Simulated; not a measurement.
# Ag 4d states at the surface of Ag

A free-standing slab of Ag with (100) faces, 8 atomic layers thick. Computed with PBEsol (a plane-wave cutoff of 420 eV and 18 × 18 × 1 k-points). Curves are smoothed (Gaussian, σ = 0.15 eV).

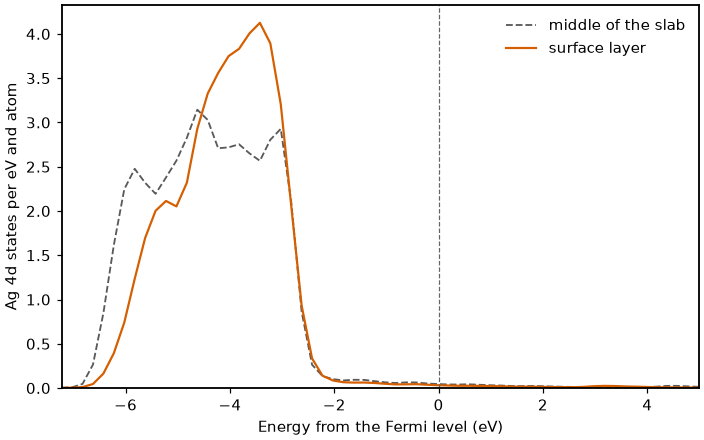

In the range drawn the filled Ag 4d states of a surface atom lie at −4.10 eV on average, those of an atom in the middle of the slab at −4.40 eV. At the Fermi level the surface atom has 0.032 Ag 4d states per eV, the inner one 0.045.

So thin a slab has no true bulk in its middle.

Cost of the run (SCF, states at listed k-points, fields at the nuclei and DOS, PBEsol, Ag, 8 atoms, k-mesh 18×18×1, cutoff 420 eV): 29 s of wall time on 4 threads of Arm Neoverse V1, shared host.
